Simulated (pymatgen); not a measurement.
# RbCo₂S₂: X-ray and neutron lines compared

RbCo₂S₂, tetragonal, space group I4/mmm (No. 139); a = 3.712 Å and c = 14.111 Å (computed by DFT). Both patterns were computed from this one structure by kinematic theory, for Cu Kα radiation (1.5418 Å) and neutrons of 1.594 Å (nuclear scattering alone). The axis d doesn’t depend on the wavelength, so lines of the same planes stand at the same place.

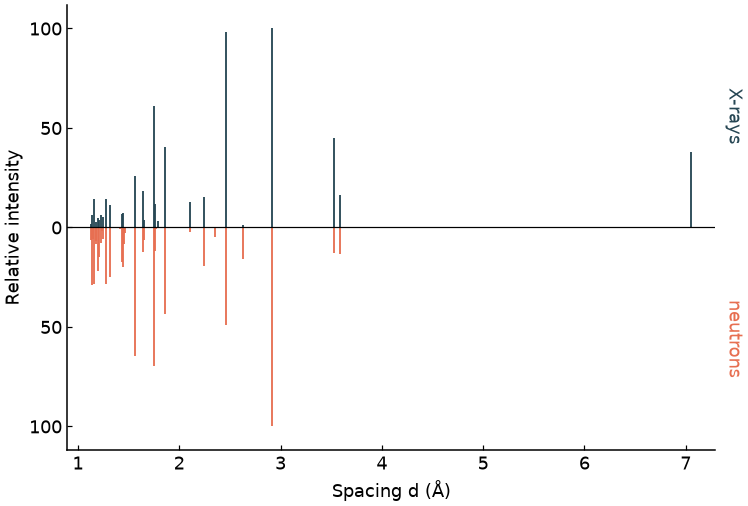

(103), at d = 2.914 Å, is the strongest line with both in the range shown. (213) goes from 26 % with X-rays to 65 % with neutrons. (112) goes from 98 % with X-rays to 49 % with neutrons. X-rays scatter from electrons, so Rb with 37 of them outweighs S with 16, and the atoms' scattering falls off towards small d. Neutrons scatter from nuclei, without such a fall-off, and with scattering lengths that have nothing to do with the number of electrons: 7.1 fm for Rb, 2.5 fm for Co and 2.8 fm for S. The X-ray pattern was computed with B factors of 0.5 to 0.6 Å², the neutron pattern with the atoms at rest. Both patterns are scaled to their strongest line in the range shown; lines under about 1 % are missing. Whether RbCo₂S₂ takes this structure at room conditions isn't tested here.

Measured cost of the runs behind these results (pymatgen, RbCo2S2), all on 1 thread of Arm Neoverse V1, shared host:

| run | wall time |
| --- | --- |
| X-ray powder pattern | 1.8 s |
| neutron powder pattern | 1.6 s |
